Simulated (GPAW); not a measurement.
Consider YB2 (P6/mmm).

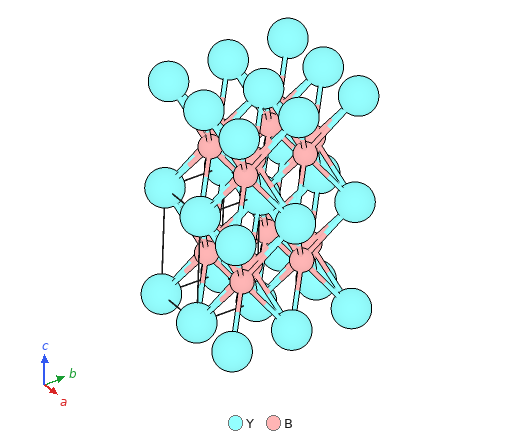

The structure (yttrium teal, boron pink). 2×2×2 cells are drawn. Some periodic images of atoms are drawn too.

```xyz
3
Lattice="3.3042 0.0000 0.0000 -1.6521 2.8615 0.0000 0.0000 0.0000 3.8465" Properties=species:S:1:pos:R:3 pbc="T T T"
Y     0.0000    0.0000    0.0000
B     1.6521    0.9538    1.9232
B     0.0000    1.9077    1.9232
```

Absorber: atom 2, with 3 B at 1.91 Å (trigonal planar, site symmetry -6m2). Method: GPAW, LDA, excited-electron core hole (neutral cell), 24-atom cell with 6.6 Å between holes, 6×6×4 k points, dipole transitions, Gaussian full width 0.9 eV up to 4 eV, rising linearly to 3.5 eV at 25 eV.

Question: What does the B K edge look like?

Main maxima up to 24 eV above the zero (height): 3.0 eV (1.00), 6.7 eV (2.13), 8.8 eV (1.73) and 23.4 eV (0.75). A K edge sees empty p states on the absorber. The total-energy difference is 189.94 eV. One term is added: -5.56 eV, since the hole is spin-paired here and a spin-polarised one costs that much less in the free atom (computed apart). The photon energy is then 184.38 eV. The functional leaves an error in such absolute values: in the free atom LDA prices this hole 2.2 eV below PBE (computed apart), and PBE is itself good to a few eV.

The B K spectrum (energy from the lowest empty level; intensity scaled to a mean of 1 over the first 20 eV; polarised curves are means over the symmetry-equivalent atoms):

```csv
E (eV),isotropic,ε ⊥ c,ε ∥ c
-2.0,0.00,0.00,0.00
-0.5,0.04,0.03,0.06
1.0,0.23,0.16,0.38
2.5,0.93,0.72,1.34
4.0,1.02,1.15,0.78
5.5,1.62,1.54,1.78
7.0,2.09,1.85,2.55
8.5,1.72,1.97,1.21
10.0,1.67,2.11,0.79
11.5,1.19,1.39,0.78
13.0,0.78,0.95,0.45
14.5,0.74,0.94,0.36
16.0,0.50,0.51,0.47
17.5,0.39,0.31,0.56
19.0,0.38,0.25,0.65
20.5,0.47,0.33,0.74
22.0,0.66,0.54,0.90
23.5,0.75,0.66,0.92
25.0,0.64,0.60,0.73
26.5,0.49,0.49,0.50
28.0,0.46,0.49,0.41
29.5,0.50,0.49,0.50
31.0,0.48,0.41,0.63
```

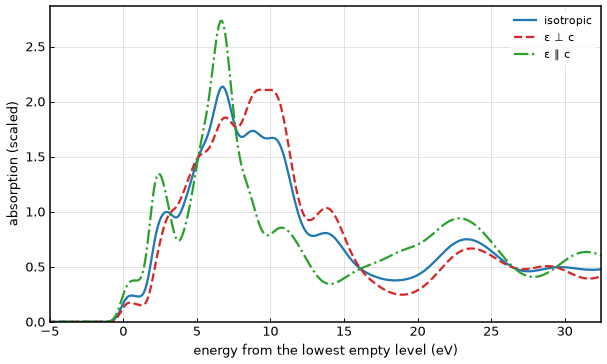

The B K edge.

The structure is a published determination, not relaxed.

Wall times of the underlying runs (GPAW, LDA, YB2, cutoff 430 eV), all on 4 MPI ranks of Arm Neoverse V2, shared host:

| run | atoms | k-mesh | spectrum's k-mesh | empty bands | core hole | wall time |
| --- | --- | --- | --- | --- | --- | --- |
| SCF | 3 | 9×9×7 | – | – | – | 4 s |
| core-level spectrum | 24 | 5×5×3 | 6×6×4 | 216 | XCH | 22 min |

[Banner, clock and machine lines of the logs are left out without a mark of their own.]

[Logs are printed without paths, hosts, clocks, repeated set-up lines and the standing remarks that a program may print on its own settings, such as how far it seeks lower states.]

[Hosts, paths, dates, database ids (printed as entryN), source tags and the programs' standing remarks are cut or masked in the printed files.]

[Lists of maxima count a maximum above −3 eV only where it reaches 4 % of the highest in the window and stands out from its surroundings by 2 % of it (1.5 % where it reaches 55 %); shoulders and weaker maxima are passed over, and of the rest the first, up to two pre-edge ones and the few strongest are named.]
